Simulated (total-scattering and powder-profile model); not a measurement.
# Reading crystallite size from peak widths: SrSi₆

SrSi₆, orthorhombic, space group Cmcm (No. 63), a = 4.489 Å, b = 10.332 Å and c = 11.709 Å (computed by DFT). The lines were simulated for X-rays of 0.7293 Å with everything equal but the crystallites: large ones, ones of 20 nm and 8 nm, and ones with a microstrain of 0.2 %. The left panel shows the shape that the simulation gives one line, without its neighbours; the right one shows the widths of all lines.

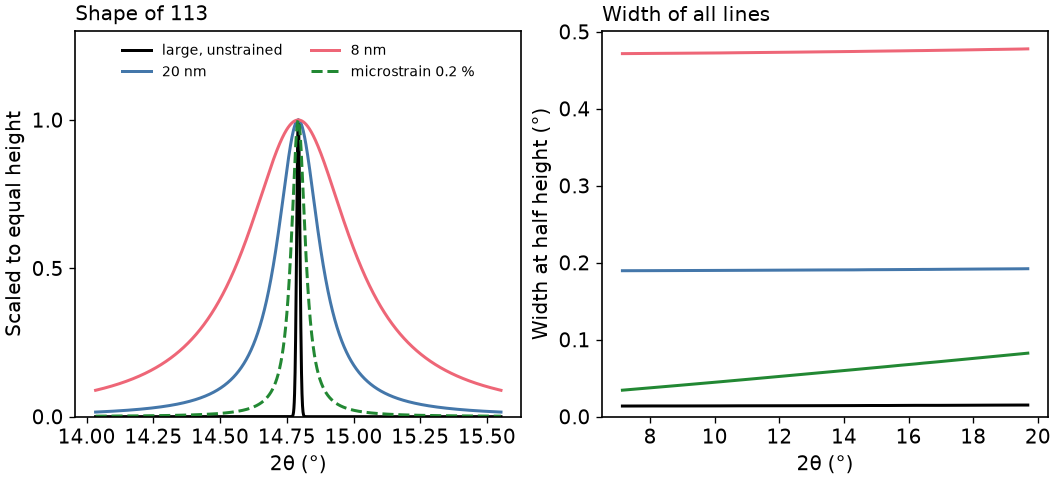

(113) at 14.8° is 0.015° wide for large, unstrained crystallites, which is the instrument's share, and 0.475° for crystallites of 8 nm. Scherrer's formula D = 0.9λ/(β cos θ), with the difference of 0.460° as β, gives 8.2 nm, close to the 8 nm put in. Microstrain, a spread of the lattice constants, broadens lines by 4ε tan θ and so acts most at high angles (0.034° to 0.083° wide over this range at 0.2 %), while the size broadens them by 1/cos θ, nearly evenly at low angles. That difference tells the two apart. The run says nothing on whether this crystal structure is the stable one.
